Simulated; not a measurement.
**CH9N4Nb: one molecule under many settings**

Aim: run CH9N4Nb under a spread of inputs, and see what each costs and gives.

Program: an electronic-structure code, Gaussian basis. Level of theory: the settings change from run to run. These are calculated values, not measurements.

### Step 1. The geometry

The structure was relaxed beforehand with PBE0-D4 in a triple-zeta def2 set. Nb takes a core potential in def2 sets; no spin-orbit term is included.

SMILES `C[N]=[Nb]([NH2])([NH2])[NH2]`, 15 atoms, charge 0, spin multiplicity 1.

Atoms are counted from 1 here; the program's logs count them from 0.

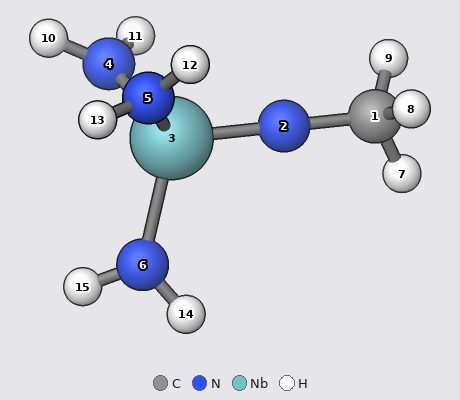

The geometry (carbon grey, nitrogen blue, niobium teal, hydrogen white); atoms are numbered from 1 in the order of the file.

### Step 2. BHLYP/def2-TZVPD

This run has atoms shaken by 0.15 Å, D4 dispersion.

in.yaml reads:

```yaml
crystal:
  periodic: [false, false, false]
  atoms:
    - {symbol: C, position_ang: [0.249237, -1.965118, 1.508243]}
    - {symbol: N, position_ang: [-0.010985, -1.111644, 0.883920]}
    - {symbol: Nb, position_ang: [-0.066125, 0.556887, -0.302213]}
    - {symbol: N, position_ang: [0.353516, -0.291227, -2.416323]}
    - {symbol: N, position_ang: [1.212427, 2.202208, 0.252333]}
    - {symbol: N, position_ang: [-2.093255, 1.117043, -0.206679]}
    - {symbol: H, position_ang: [-1.214895, -2.013633, 1.823465]}
    - {symbol: H, position_ang: [0.703933, -1.820687, 2.342364]}
    - {symbol: H, position_ang: [0.686652, -2.896667, 0.803179]}
    - {symbol: H, position_ang: [0.699299, 0.763541, -3.098427]}
    - {symbol: H, position_ang: [0.213937, -1.137238, -2.647770]}
    - {symbol: H, position_ang: [2.215880, 1.521576, 0.896814]}
    - {symbol: H, position_ang: [1.279150, 2.725379, 0.108233]}
    - {symbol: H, position_ang: [-2.620149, 0.963216, 0.701412]}
    - {symbol: H, position_ang: [-2.379174, 1.834672, -1.011576]}
basis:
  gaussian: {orbitals: def2-TZVPD}
hamiltonian: {xc: {name: BHLYP}, dispersion: d4}
```

The run is started by

```
dft run in.yaml --threads 4 --pin off --events-out ev --progress --plain --max-ram 11315MiB
```

What it wrote:

```text
Functional definition: BHLYP
  name "BHLYP"
  cite "Becke, J. Chem. Phys. 98, 1372 (1993) doi:10.1063/1.464304"
  cite "Becke, Phys. Rev. A 38, 3098 (1988) doi:10.1103/PhysRevA.38.3098"
  cite "Lee, Yang & Parr, Phys. Rev. B 37, 785 (1988) doi:10.1103/PhysRevB.37.785"
  parameter a = 0.5
  exchange = (1 - a)*b88_x + a*exact_x
  correlation = lyp_c
1900 factors; their error is unknown
mean field evaluation 1: about -8622.1428 eV, gradient 1.4e2 eV
mean field evaluation 2: about -8343.9541 eV, gradient 3.7e2 eV
mean field evaluation 4: about -8647.0377 eV, gradient 8.5e1 eV
mean field evaluation 8: about -8664.3044 eV, gradient 8.4e-1 eV
mean field evaluation 16: about -8664.3910 eV, gradient 2.4e-2 eV
mean field -8664.39098394 eV, -318.4104957248 hartree, gradient 2.8e-5 eV, S^2 0.000000; 0 other end points of the search recorded, 0 dependent functions left out
reference -8664.39124950 eV, -318.4105054838 hartree; 28, 28 occupied and 278, 278 virtual orbitals, 1900 factors
Total energy: -8664.83163953 eV, -318.4266895190 hartree
```

Run time: 8 s. Hardware: 4 threads of Arm Neoverse V2, shared host; peak memory 0.76 GiB.

### Step 3. MP2/def2-SVPD

Options: high accuracy.

in.yaml reads:

```yaml
crystal:
  periodic: [false, false, false]
  atoms:
    - {symbol: C, position_ang: [0.070516, -2.066891, 1.492729]}
    - {symbol: N, position_ang: [0.030583, -0.917868, 0.662247]}
    - {symbol: Nb, position_ang: [-0.019164, 0.500152, -0.362077]}
    - {symbol: N, position_ang: [0.324600, -0.101979, -2.234382]}
    - {symbol: N, position_ang: [1.403031, 1.747516, 0.276251]}
    - {symbol: N, position_ang: [-1.835717, 1.307629, -0.177018]}
    - {symbol: H, position_ang: [-0.939444, -2.387301, 1.774914]}
    - {symbol: H, position_ang: [0.627700, -1.869338, 2.416242]}
    - {symbol: H, position_ang: [0.556771, -2.907433, 0.983453]}
    - {symbol: H, position_ang: [0.728539, 0.491544, -2.945985]}
    - {symbol: H, position_ang: [0.319038, -1.056095, -2.560957]}
    - {symbol: H, position_ang: [2.142502, 1.521319, 0.923583]}
    - {symbol: H, position_ang: [1.363855, 2.749892, 0.151859]}
    - {symbol: H, position_ang: [-2.520360, 1.072384, 0.525087]}
    - {symbol: H, position_ang: [-2.274351, 1.865671, -0.896744]}
basis:
  gaussian: {orbitals: def2-SVPD}
hamiltonian: {xc: {name: HF}}
correlation: {method: mp2}
accuracy: high
output: {forces: true}
```

Same command.

What it wrote (excerpt; [...] marks lines left out):

```text
Functional definition: HF
  name "HF"
  cite "Fock, Z. Phys. 61, 126 (1930) doi:10.1007/BF01340294"
  parent pbe
[...]
4343 factors; integrals over basis functions are off by at most 3.4e-9 eV
[...]
mean field -8630.95842974 eV, -317.1818720192 hartree, gradient 2.2e-8 eV, S^2 0.000000; 0 other end points of the search recorded, 0 dependent functions left out
5 core orbitals not correlated: weight in the atoms' cores, before any rotation towards them, 1.000 or more for the frozen orbitals, at most 0.000 for the correlated occupied ones
reference -8630.95842974 eV, -317.1818720192 hartree; 23, 23 occupied and 178, 178 virtual orbitals, 4343 factors
second order -34.43052153 eV of doubles, -0.00000000 eV of singles
[...]
Total energy: -8665.38895127 eV, -318.4471703477 hartree
Atom 0 at     0.070516    -2.066891     1.492729 Å, force     0.015643    -0.441446     0.319535 eV/Å
[...]
Atom 5 at    -1.835717     1.307629    -0.177018 Å, force     0.081804    -0.184217     0.140982 eV/Å
Atom 6 at    -0.939444    -2.387301     1.774914 Å, force    -0.183845    -0.004955     0.009556 eV/Å
Atom 7 at     0.627700    -1.869338     2.416242 Å, force     0.096136     0.090611     0.127501 eV/Å
Atom 8 at     0.556771    -2.907433     0.983453 Å, force     0.087644    -0.096208    -0.130191 eV/Å
Atom 9 at     0.728539     0.491544    -2.945985 Å, force     0.123174     0.228837    -0.274433 eV/Å
Atom 10 at     0.319038    -1.056095    -2.560957 Å, force    -0.003681    -0.372125    -0.203171 eV/Å
Atom 11 at     2.142502     1.521319     0.923583 Å, force     0.340822    -0.032647     0.250367 eV/Å
Atom 12 at     1.363855     2.749892     0.151859 Å, force     0.000649     0.371545    -0.071641 eV/Å
Atom 13 at    -2.520360     1.072384     0.525087 Å, force    -0.321640    -0.038660     0.273172 eV/Å
Atom 14 at    -2.274351     1.865671    -0.896744 Å, force    -0.153004     0.232538    -0.254999 eV/Å
Dipole moment:     0.001821    -0.046418     0.033762 e Å
```

Wall time 36 s (4 threads of Arm Neoverse V2, shared host); peak memory 1.6 GiB.

Largest force 1.459 eV/Å, dipole 0.28 D.

### Step 4. BLYP/STO-3G

This run has atoms shaken by 0.03 Å, D4 dispersion, high accuracy, the search for lower states set to light.

in.yaml reads:

```yaml
crystal:
  periodic: [false, false, false]
  atoms:
    - {symbol: C, position_ang: [0.068258, -2.082882, 1.528634]}
    - {symbol: N, position_ang: [0.012638, -0.893887, 0.657272]}
    - {symbol: Nb, position_ang: [-0.019214, 0.491173, -0.346664]}
    - {symbol: N, position_ang: [0.327515, -0.074588, -2.248623]}
    - {symbol: N, position_ang: [1.392544, 1.752304, 0.285548]}
    - {symbol: N, position_ang: [-1.853119, 1.313148, -0.200197]}
    - {symbol: H, position_ang: [-0.960633, -2.434544, 1.775033]}
    - {symbol: H, position_ang: [0.637258, -1.885707, 2.474005]}
    - {symbol: H, position_ang: [0.568463, -2.902241, 0.983082]}
    - {symbol: H, position_ang: [0.733393, 0.517598, -2.946218]}
    - {symbol: H, position_ang: [0.319510, -1.010329, -2.599152]}
    - {symbol: H, position_ang: [2.126006, 1.525303, 0.934798]}
    - {symbol: H, position_ang: [1.373856, 2.714348, 0.170776]}
    - {symbol: H, position_ang: [-2.535118, 1.110664, 0.535401]}
    - {symbol: H, position_ang: [-2.299979, 1.860321, -0.900634]}
basis:
  gaussian: {orbitals: STO-3G}
hamiltonian: {xc: {name: BLYP}, dispersion: d4}
accuracy: high
scf: {lower_state_search: light}
output: {forces: true}
```

Same command.

What it wrote (excerpt; [...] marks lines left out):

```text
Functional definition: BLYP
  name "BLYP"
  cite "Becke, Phys. Rev. A 38, 3098 (1988) doi:10.1103/PhysRevA.38.3098"
  cite "Lee, Yang & Parr, Phys. Rev. B 37, 785 (1988) doi:10.1103/PhysRevB.37.785"
[...]
1363 factors; integrals over basis functions are off by at most 4.8e-9 eV
[...]
mean field -108215.00272920 eV, -3976.8279995348 hartree, gradient 8.0e-8 eV, S^2 0.000000; 0 other end points of the search recorded, 0 dependent functions left out
[...]
reference -108215.00279447 eV, -3976.8280019332 hartree; 42, 42 occupied and 19, 19 virtual orbitals, 1363 factors
Total energy: -108215.72268019 eV, -3976.8544572455 hartree
Atom 0 at     0.068258    -2.082882     1.528634 Å, force    -0.093290    -0.388495     0.353895 eV/Å
Atom 1 at     0.012638    -0.893887     0.657272 Å, force     0.119695    -1.406028     1.242853 eV/Å
[...]
Atom 5 at    -1.853119     1.313148    -0.200197 Å, force     3.306475    -1.808933     1.304169 eV/Å
Atom 6 at    -0.960633    -2.434544     1.775033 Å, force    -0.044116     0.004060     0.221206 eV/Å
Atom 7 at     0.637258    -1.885707     2.474005 Å, force    -0.159615    -0.021553    -0.095030 eV/Å
Atom 8 at     0.568463    -2.902241     0.983082 Å, force     0.299960    -0.469187    -0.076620 eV/Å
Atom 9 at     0.733393     0.517598    -2.946218 Å, force     1.179530     1.670884    -1.959098 eV/Å
Atom 10 at     0.319510    -1.010329    -2.599152 Å, force    -0.005756    -2.659379    -1.025805 eV/Å
Atom 11 at     2.126006     1.525303     0.934798 Å, force     1.786673    -0.519950     1.566897 eV/Å
Atom 12 at     1.373856     2.714348     0.170776 Å, force    -0.129099     4.901476    -0.585878 eV/Å
Atom 13 at    -2.535118     1.110664     0.535401 Å, force    -1.051168    -0.279481     1.001046 eV/Å
Atom 14 at    -2.299979     1.860321    -0.900634 Å, force    -1.464047     1.741741    -2.280241 eV/Å
Dipole moment:     0.019494     0.139515    -0.076546 e Å
```

It took 3.9 s on 4 threads of Arm Neoverse V2, shared host.

Largest force 5.120 eV/Å, dipole 0.77 D.

### Step 5. LC-wPBE/x2c-TZVPPall

in.yaml reads:

```yaml
crystal:
  periodic: [false, false, false]
  atoms:
    - {symbol: C, position_ang: [0.070516, -2.066891, 1.492729]}
    - {symbol: N, position_ang: [0.030583, -0.917868, 0.662247]}
    - {symbol: Nb, position_ang: [-0.019164, 0.500152, -0.362077]}
    - {symbol: N, position_ang: [0.324600, -0.101979, -2.234382]}
    - {symbol: N, position_ang: [1.403031, 1.747516, 0.276251]}
    - {symbol: N, position_ang: [-1.835717, 1.307629, -0.177018]}
    - {symbol: H, position_ang: [-0.939444, -2.387301, 1.774914]}
    - {symbol: H, position_ang: [0.627700, -1.869338, 2.416242]}
    - {symbol: H, position_ang: [0.556771, -2.907433, 0.983453]}
    - {symbol: H, position_ang: [0.728539, 0.491544, -2.945985]}
    - {symbol: H, position_ang: [0.319038, -1.056095, -2.560957]}
    - {symbol: H, position_ang: [2.142502, 1.521319, 0.923583]}
    - {symbol: H, position_ang: [1.363855, 2.749892, 0.151859]}
    - {symbol: H, position_ang: [-2.520360, 1.072384, 0.525087]}
    - {symbol: H, position_ang: [-2.274351, 1.865671, -0.896744]}
basis:
  gaussian: {orbitals: x2c-TZVPPall}
hamiltonian: {xc: {name: LC-wPBE}}
output: {forces: true}
```

Same command.

What it wrote (excerpt; [...] marks lines left out):

```text
Functional definition: LC-wPBE
  name "LC-wPBE"
  cite "Vydrov & Scuseria, J. Chem. Phys. 125, 234109 (2006) doi:10.1063/1.2409292"
  cite "Heyd & Scuseria, J. Chem. Phys. 120, 7274 (2004) doi:10.1063/1.1668634"
  cite "Ernzerhof & Perdew, J. Chem. Phys. 109, 3313 (1998) doi:10.1063/1.476928"
  cite "Perdew, Burke & Ernzerhof, Phys. Rev. Lett. 77, 3865 (1996) doi:10.1103/PhysRevLett.77.3865"
  parent pbe
[...]
1863 factors; their error is unknown
562 factors; integrals over basis functions are off by at most 3.9e-5 eV
[...]
mean field -111073.63239417 eV, -4081.8807020736 hartree, gradient 6.6e-5 eV, S^2 0.000000; 0 other end points of the search recorded, 0 dependent functions left out
[...]
reference -111073.63239418 eV, -4081.8807020741 hartree; 42, 42 occupied and 318, 318 virtual orbitals, 1863 factors
Total energy: -111073.63239418 eV, -4081.8807020741 hartree
Relativity: scalar
[...]
Atom 5 at    -1.835717     1.307629    -0.177018 Å, force    -0.000599    -0.018676    -0.039428 eV/Å
Atom 6 at    -0.939444    -2.387301     1.774914 Å, force     0.106317     0.045614    -0.038651 eV/Å
Atom 7 at     0.627700    -1.869338     2.416242 Å, force    -0.059675    -0.008837    -0.106821 eV/Å
Atom 8 at     0.556771    -2.907433     0.983453 Å, force    -0.051837     0.100997     0.045092 eV/Å
Atom 9 at     0.728539     0.491544    -2.945985 Å, force    -0.045917    -0.030192     0.055442 eV/Å
Atom 10 at     0.319038    -1.056095    -2.560957 Å, force    -0.009155     0.062198     0.035654 eV/Å
Atom 11 at     2.142502     1.521319     0.923583 Å, force    -0.052956     0.000283    -0.048976 eV/Å
Atom 12 at     1.363855     2.749892     0.151859 Å, force     0.001021    -0.076692    -0.011944 eV/Å
Atom 13 at    -2.520360     1.072384     0.525087 Å, force     0.059579     0.010891    -0.039743 eV/Å
Atom 14 at    -2.274351     1.865671    -0.896744 Å, force     0.048924    -0.028166     0.054463 eV/Å
Dipole moment:    -0.004398     0.130837    -0.094293 e Å
```

Wall time 10 s (4 threads of Arm Neoverse V2, shared host); peak memory 1 GiB.

Largest force 1.062 eV/Å, dipole 0.77 D.

(Continued in part 2 of 2.)
